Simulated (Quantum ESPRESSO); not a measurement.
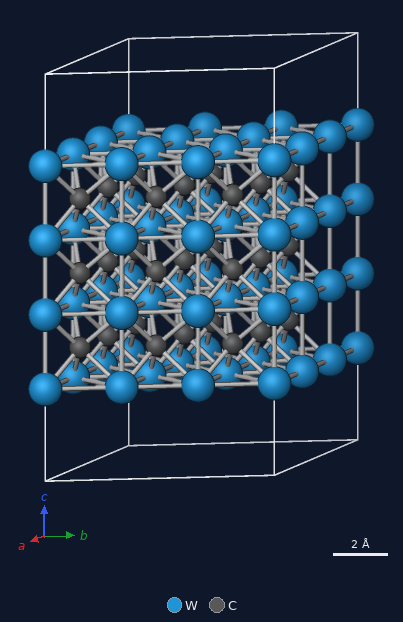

**Figure 1.** The input geometry (ball-and-stick view of the 3 × 3 repeat of the cell, with the vacuum cut short, seen slightly off an axis). An atom can appear more than once, as a periodic image.

**W$_{4}$C$_{3}$: workfunction calculation (part 1 of 2)**

The run: workfunction calculation of W$_{4}$C$_{3}$ (slab, 7 atoms in the cell). Method and program: Kohn-Sham DFT of a periodic cell, PBE, PseudoDojo 0.4.1 SR PBE standard, no spin polarisation (Quantum ESPRESSO 7.5).

The structure derives from an entry of the Crystallography Open Database.

**Input file**
```
&CONTROL
  calculation = 'scf'
  prefix = 'pwscf'
  outdir = './tmp'
  pseudo_dir = './pseudo'
  tprnfor = .true.
  disk_io = 'low'
/
&SYSTEM
  ibrav = 0
  celldm(1) = 8
  nat = 7
  ntyp = 2
  ecutwfc = 82
  nbnd = 45
  occupations = 'smearing'
  smearing = 'fd'
  degauss = 0.00367493
/
&ELECTRONS
  conv_thr = 7d-09
  electron_maxstep = 150
  mixing_beta = 0.3
  mixing_mode = 'local-TF'
/
ATOMIC_SPECIES
W    183.8400 W.upf
C     12.0110 C.upf
CELL_PARAMETERS alat
  0.6851441672677   0.0000000000000   0.0000000000000
 -0.3425720836316   0.5933522541073   0.0000000000000
  0.0000000000000   0.0000000000000   5.5479996861357
ATOMIC_POSITIONS crystal
W      0.0000000000    0.0000000000    0.3193255844
C      0.6666666667    0.3333333334    0.3795503896
W      0.0000000000    0.0000000000    0.4397751948
C      0.6666666667    0.3333333334    0.5000000000
W      0.0000000000    0.0000000000    0.5602248052
C      0.6666666667    0.3333333334    0.6204496104
W      0.0000000000    0.0000000000    0.6806744156
K_POINTS automatic
11 11 1 0 0 0
```

**File pp_density.in**
```
&INPUTPP
  prefix = 'pwscf'
  outdir = './tmp'
  filplot = 'density.dat'
  plot_num = 0
/
&PLOT
  nfile = 1
  filepp(1) = 'density.dat'
  iflag = 3
  output_format = 6
  fileout = 'density.cube'
/
```

**File pp_potential.in**
```
&INPUTPP
  prefix = 'pwscf'
  outdir = './tmp'
  filplot = 'potential.dat'
  plot_num = 11
/
&PLOT
  nfile = 1
  filepp(1) = 'potential.dat'
  iflag = 3
  output_format = 6
  fileout = 'potential.cube'
/
```

**File pp_elf.in**
```
&INPUTPP
  prefix = 'pwscf'
  outdir = './tmp'
  filplot = 'elf.dat'
  plot_num = 8
/
&PLOT
  nfile = 1
  filepp(1) = 'elf.dat'
  iflag = 3
  output_format = 6
  fileout = 'elf.cube'
/
```

Hardware: 2 threads of Arm Neoverse V1, 24 GiB of memory available, shared host.

Launched with:
```bash
OMP_NUM_THREADS=1 mpirun -n 2 pw.x -nk 2 -in pw.in > pw.out
OMP_NUM_THREADS=1 mpirun -n 1 pp.x -in pp_density.in > pp_density.out
OMP_NUM_THREADS=1 mpirun -n 1 pp.x -in pp_potential.in > pp_potential.out
OMP_NUM_THREADS=1 mpirun -n 1 pp.x -in pp_elf.in > pp_elf.out
```

**What the program printed**
```
This program is part of the open-source Quantum ESPRESSO suite
     for quantum simulation of materials; please cite
         "P. Giannozzi et al., J. Phys.:Condens. Matter 21 395502 (2009);
         "P. Giannozzi et al., J. Phys.:Condens. Matter 29 465901 (2017);
         "P. Giannozzi et al., J. Chem. Phys. 152 154105 (2020);
          URL
     in publications or presentations arising from this work. More details at

     Message from routine setup:
     using ibrav=0 with symmetry is DISCOURAGED, use correct ibrav instead

     K-points division:     npool     =       2
     Subspace diagonalization in iterative solution of the eigenvalue problem:
     a serial algorithm will be used

     G-vector sticks info
     --------------------
     sticks:   dense  smooth     PW     G-vecs:    dense   smooth      PW
     Sum         673     673    199               115779   115779   18433

     Using Slab Decomposition

     bravais-lattice index     =            0
     lattice parameter (alat)  =       8.0000  a.u.
     unit-cell volume          =    1154.7845 (a.u.)^3
     number of atoms/cell      =            7
     number of atomic types    =            2
     number of electrons       =        68.00
     number of Kohn-Sham states=           45
     kinetic-energy cutoff     =      82.0000  Ry
     charge density cutoff     =     328.0000  Ry
     scf convergence threshold =      7.0E-09
     mixing beta               =       0.3000
     number of iterations used =            8  local-TF  mixing
     Exchange-correlation= PBE
                           (   1   4   3   4   0   0   0)

     celldm(1)=   8.000000  celldm(2)=   0.000000  celldm(3)=   0.000000
     celldm(4)=   0.000000  celldm(5)=   0.000000  celldm(6)=   0.000000

     crystal axes: (cart. coord. in units of alat)
               a(1) = (   0.685144   0.000000   0.000000 )
               a(2) = (  -0.342572   0.593352   0.000000 )
               a(3) = (   0.000000   0.000000   5.548000 )

     reciprocal axes: (cart. coord. in units 2 pi/alat)
               b(1) = (  1.459547  0.842670 -0.000000 )
               b(2) = (  0.000000  1.685340  0.000000 )
               b(3) = (  0.000000 -0.000000  0.180245 )

     PseudoPot. # 1 for W  read from file:
     W.upf
     Pseudo is Norm-conserving + core correction, Zval = 14.0
     Generated using ONCVPSP code by D. R. Hamann
     Using radial grid of 1396 points,  8 beta functions with:
                l(1) =   0
                l(2) =   0
                l(3) =   1
                l(4) =   1
                l(5) =   2
                l(6) =   2
                l(7) =   3
                l(8) =   3

     PseudoPot. # 2 for C  read from file:
     C.upf
     Pseudo is Norm-conserving + core correction, Zval =  4.0
     Generated using ONCVPSP code by D. R. Hamann
     Using radial grid of 1248 points,  4 beta functions with:
                l(1) =   0
                l(2) =   0
                l(3) =   1
                l(4) =   1

     atomic species   valence    mass     pseudopotential
     W                14.00   183.84000     W ( 1.00)
     C                 4.00    12.01100     C ( 1.00)

     12 Sym. Ops. (no inversion) found

   Cartesian axes

     site n.     atom                  positions (alat units)
         1        W      tau(   1) = (   0.0000000   0.0000000   1.7716182  )
         2        C      tau(   2) = (   0.3425721   0.1977841   2.1057454  )
         3        W      tau(   3) = (   0.0000000   0.0000000   2.4398726  )
         4        C      tau(   4) = (   0.3425721   0.1977841   2.7739998  )
         5        W      tau(   5) = (   0.0000000   0.0000000   3.1081270  )
         6        C      tau(   6) = (   0.3425721   0.1977841   3.4422542  )
         7        W      tau(   7) = (   0.0000000   0.0000000   3.7763814  )

     number of k points=    16  Fermi-Dirac smearing, width (Ry)=  0.0037
                       cart. coord. in units 2pi/alat
        k(    1) = (   0.0000000   0.0000000   0.0000000), wk =   0.0165289
        k(    2) = (   0.0000000   0.1532127   0.0000000), wk =   0.0991736
        k(    3) = (   0.0000000   0.3064254   0.0000000), wk =   0.0991736
        k(    4) = (   0.0000000   0.4596380   0.0000000), wk =   0.0991736
        k(    5) = (   0.0000000   0.6128507   0.0000000), wk =   0.0991736
        k(    6) = (   0.0000000   0.7660634   0.0000000), wk =   0.0991736
        k(    7) = (   0.1326861   0.2298190   0.0000000), wk =   0.0991736
        k(    8) = (   0.1326861   0.3830317   0.0000000), wk =   0.1983471
        k(    9) = (   0.1326861   0.5362444   0.0000000), wk =   0.1983471
        k(   10) = (   0.1326861   0.6894571   0.0000000), wk =   0.1983471
        k(   11) = (   0.1326861   0.8426698   0.0000000), wk =   0.0991736
        k(   12) = (   0.2653722   0.4596380   0.0000000), wk =   0.0991736
        k(   13) = (   0.2653722   0.6128507   0.0000000), wk =   0.1983471
        k(   14) = (   0.2653722   0.7660634   0.0000000), wk =   0.1983471
        k(   15) = (   0.3980582   0.6894571   0.0000000), wk =   0.0991736
        k(   16) = (   0.3980582   0.8426698   0.0000000), wk =   0.0991736

     Dense  grid:   115779 G-vectors     FFT dimensions: (  32,  32, 256)

     Initial potential from superposition of free atoms

     starting charge      67.9978, renormalised to      68.0000

     negative rho (up, down):  3.098E-05 0.000E+00
     Starting wfcs are   52 randomized atomic wfcs

     Self-consistent Calculation

     iteration #  1     ecut=    82.00 Ry     beta= 0.30
     Davidson diagonalization with overlap
     ethr =  1.00E-02,  avg # of iterations =  2.2

     total energy              =    -642.89085888 Ry
     estimated scf accuracy    <       2.46206197 Ry

     iteration #  2     ecut=    82.00 Ry     beta= 0.30
     Davidson diagonalization with overlap
     ethr =  3.62E-03,  avg # of iterations =  1.1

     total energy              =    -642.55019367 Ry
     estimated scf accuracy    <       1.33546746 Ry

     iteration #  3     ecut=    82.00 Ry     beta= 0.30
     Davidson diagonalization with overlap
     ethr =  1.96E-03,  avg # of iterations =  3.8

     total energy              =    -642.77895062 Ry
     estimated scf accuracy    <       0.17370718 Ry

     iteration #  4     ecut=    82.00 Ry     beta= 0.30
     Davidson diagonalization with overlap
     ethr =  2.55E-04,  avg # of iterations =  3.4

     total energy              =    -642.80500426 Ry
     estimated scf accuracy    <       0.12038543 Ry

     iteration #  5     ecut=    82.00 Ry     beta= 0.30
     Davidson diagonalization with overlap
     ethr =  1.77E-04,  avg # of iterations =  2.5

     total energy              =    -642.80301274 Ry
     estimated scf accuracy    <       0.04116174 Ry

     iteration #  6     ecut=    82.00 Ry     beta= 0.30
     Davidson diagonalization with overlap
     ethr =  6.05E-05,  avg # of iterations =  5.5

     total energy              =    -642.80540025 Ry
     estimated scf accuracy    <       0.00904203 Ry

     iteration #  7     ecut=    82.00 Ry     beta= 0.30
     Davidson diagonalization with overlap
     c_bands:  1 eigenvalues not converged
     ethr =  1.33E-05,  avg # of iterations =  8.1

     total energy              =    -642.80482205 Ry
     estimated scf accuracy    <       0.02722377 Ry

     iteration #  8     ecut=    82.00 Ry     beta= 0.30
     Davidson diagonalization with overlap
     ethr =  1.33E-05,  avg # of iterations =  2.6

     total energy              =    -642.80504090 Ry
     estimated scf accuracy    <       0.00575749 Ry

     iteration #  9     ecut=    82.00 Ry     beta= 0.30
     Davidson diagonalization with overlap
     ethr =  8.47E-06,  avg # of iterations =  4.1

     total energy              =    -642.80543302 Ry
     estimated scf accuracy    <       0.00204906 Ry

     iteration # 10     ecut=    82.00 Ry     beta= 0.30
     Davidson diagonalization with overlap
     ethr =  3.01E-06,  avg # of iterations =  5.2

     negative rho (up, down):  2.072E-03 0.000E+00

     total energy              =    -642.80563893 Ry
     estimated scf accuracy    <       0.00147073 Ry

     iteration # 11     ecut=    82.00 Ry     beta= 0.30
     Davidson diagonalization with overlap
     ethr =  2.16E-06,  avg # of iterations =  8.0

     negative rho (up, down):  3.324E-03 0.000E+00

     total energy              =    -642.80440528 Ry
     estimated scf accuracy    <       0.00634653 Ry

     iteration # 12     ecut=    82.00 Ry     beta= 0.30
     Davidson diagonalization with overlap
     ethr =  2.16E-06,  avg # of iterations =  5.5

     negative rho (up, down):  8.701E-04 0.000E+00

     total energy              =    -642.80557893 Ry
     estimated scf accuracy    <       0.00011792 Ry

     iteration # 13     ecut=    82.00 Ry     beta= 0.30
     Davidson diagonalization with overlap
     c_bands:  1 eigenvalues not converged
     ethr =  1.73E-07,  avg # of iterations =  5.1

     negative rho (up, down):  5.723E-04 0.000E+00

     total energy              =    -642.80561996 Ry
     estimated scf accuracy    <       0.00002152 Ry

     iteration # 14     ecut=    82.00 Ry     beta= 0.30
     Davidson diagonalization with overlap
     ethr =  3.16E-08,  avg # of iterations =  5.3

     negative rho (up, down):  1.029E-04 0.000E+00

     total energy              =    -642.80562113 Ry
     estimated scf accuracy    <       0.00004155 Ry

     iteration # 15     ecut=    82.00 Ry     beta= 0.30
     Davidson diagonalization with overlap
     ethr =  3.16E-08,  avg # of iterations =  2.2

     negative rho (up, down):  7.590E-05 0.000E+00

     total energy              =    -642.80561946 Ry
     estimated scf accuracy    <       0.00002442 Ry

     iteration # 16     ecut=    82.00 Ry     beta= 0.30
     Davidson diagonalization with overlap
     ethr =  3.16E-08,  avg # of iterations =  3.9

     negative rho (up, down):  4.981E-05 0.000E+00

     total energy              =    -642.80562401 Ry
     estimated scf accuracy    <       0.00000037 Ry

     iteration # 17     ecut=    82.00 Ry     beta= 0.30
     Davidson diagonalization with overlap
     ethr =  5.41E-10,  avg # of iterations =  5.6

     negative rho (up, down):  2.552E-05 0.000E+00

     total energy              =    -642.80562408 Ry
     estimated scf accuracy    <       0.00000080 Ry

     iteration # 18     ecut=    82.00 Ry     beta= 0.30
     Davidson diagonalization with overlap
     ethr =  5.41E-10,  avg # of iterations =  3.9

     negative rho (up, down):  5.694E-06 0.000E+00

     total energy              =    -642.80562422 Ry
     estimated scf accuracy    <       0.00000010 Ry

     iteration # 19     ecut=    82.00 Ry     beta= 0.30
     Davidson diagonalization with overlap
     ethr =  1.50E-10,  avg # of iterations =  5.1

     negative rho (up, down):  1.345E-05 0.000E+00

     total energy              =    -642.80562413 Ry
     estimated scf accuracy    <       0.00000028 Ry

     iteration # 20     ecut=    82.00 Ry     beta= 0.30
     Davidson diagonalization with overlap
     ethr =  1.50E-10,  avg # of iterations =  4.2

     negative rho (up, down):  8.147E-06 0.000E+00

     total energy              =    -642.80562418 Ry
     estimated scf accuracy    <       0.00000004 Ry

     iteration # 21     ecut=    82.00 Ry     beta= 0.30
     Davidson diagonalization with overlap
     ethr =  5.68E-11,  avg # of iterations =  1.7

     total energy              =    -642.80562411 Ry
     estimated scf accuracy    <          7.9E-09 Ry

     iteration # 22     ecut=    82.00 Ry     beta= 0.30
     Davidson diagonalization with overlap
     ethr =  1.16E-11,  avg # of iterations =  4.6

     End of self-consistent calculation

          k = 0.0000 0.0000 0.0000 ( 14425 PWs)   bands (ev):

   -67.2484 -67.2274 -67.0930 -67.0929 -31.9326 -31.6952 -31.4439 -31.3006
   -31.1090 -31.1090 -31.0743 -31.0743 -30.7988 -30.7988 -30.7987 -30.7987
    -7.3972  -6.2884  -4.7116  -1.3969   0.3163   2.1223   2.6231   3.5569
     3.5569   4.0736   4.0736   4.5824   4.5824   6.0299   6.1329   6.4408
     6.4408   6.8153   6.8153   7.2798   7.5821   7.5821   8.3544   8.9512
     8.9512   9.7458   9.9622   9.9622  11.7662

          k = 0.0000 0.1532 0.0000 ( 14387 PWs)   bands (ev):

   -67.2437 -67.2227 -67.0886 -67.0884 -31.9197 -31.6844 -31.4350 -31.2920
   -31.1775 -31.1408 -31.1245 -31.0893 -30.8612 -30.8610 -30.8132 -30.8130
    -7.1929  -6.1320  -4.6624  -1.1303   0.4686   2.2646   2.7299   3.2297
     3.6498   3.7329   4.1368   4.2635   4.4124   5.7083   6.0823   6.2209
     6.4073   6.6036   6.6891   6.9997   7.5946   7.8572   7.9848   8.8606
     9.7828   9.8836   9.9654  10.7002  11.7348

          k = 0.0000 0.3064 0.0000 ( 14444 PWs)   bands (ev):
```

Cost: the Quantum ESPRESSO run behind this took 4 min on 2 MPI ranks of Arm Neoverse V1. The machine was shared with other jobs.
